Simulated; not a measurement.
# How the atoms of Rb₂O₂ vibrate

Rb₂O₂ in the orthorhombic space group Immm. The arrows show how the atoms move in one of the vibrations at the zone centre; half a period later all arrows turn round. Modes computed with LDA by linear response (a plane-wave cutoff of 420 eV and 10 × 10 × 10 k-points), at the computed lattice constants.

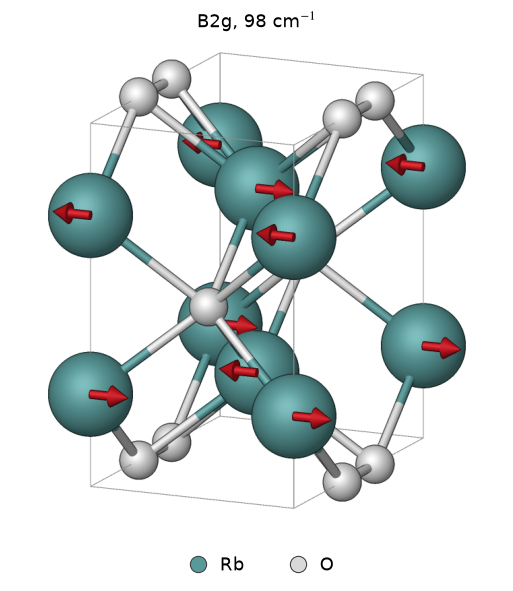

The B2g mode at 98 cm⁻¹: the O atoms stay at rest and the Rb atoms move.

Run time: 35 s on 4 threads of Intel Xeon 6975P-C (Granite Rapids), shared host (DFPT phonons, LDA, RbO, 4 atoms, k-mesh 10×10×10, cutoff 420 eV).
